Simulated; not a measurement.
# ε₂ of AlN by PBEsol, PBE and r²SCAN

AlN in the hexagonal space group P6₃mc; a = 3.113 Å and c = 4.981 Å. The same cell was run with PBEsol, PBE and r²SCAN on 12 × 12 × 7 k-points with the bands interpolated in between, from independent transitions between the bands. The plot shows ε₂ for a field across the optic axis.

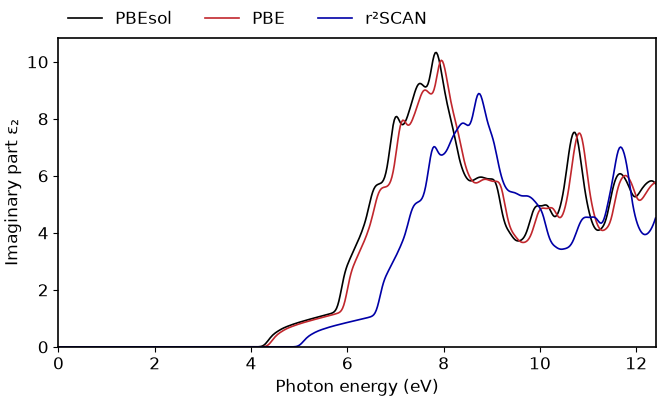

| functional | smallest vertical gap (eV) | ε∞, field across the optic axis |
| --- | --- | --- |
| PBEsol | 4.13 | 4.69 |
| PBE | 4.21 | 4.59 |
| r²SCAN | 4.85 | 4.15 |

r²SCAN opens the widest vertical gap, 4.85 eV, 0.72 eV more than PBEsol, and has the lowest ε∞. Moved up by 0.90 eV, the curve of PBEsol stays within 14 % of the tallest peak from that of r²SCAN. The attraction between electron and hole is left out; it would move strength to lower energies. Local fields are left out. All of these functionals as a rule give too small a gap.

Values given without a source come from calculations.

Measured cost of the runs behind these results (SCF, optical response and bands, AlN, 4 atoms, k-mesh 8×8×5, dense mesh 12×12×7), all on 4 threads of AMD EPYC (Zen 3), shared host:

| level | cutoff | wall time |
| --- | --- | --- |
| PBEsol | 420 eV | 30 s |
| r2SCAN | 500 eV | 52 s |
| PBE | 420 eV | 29 s |
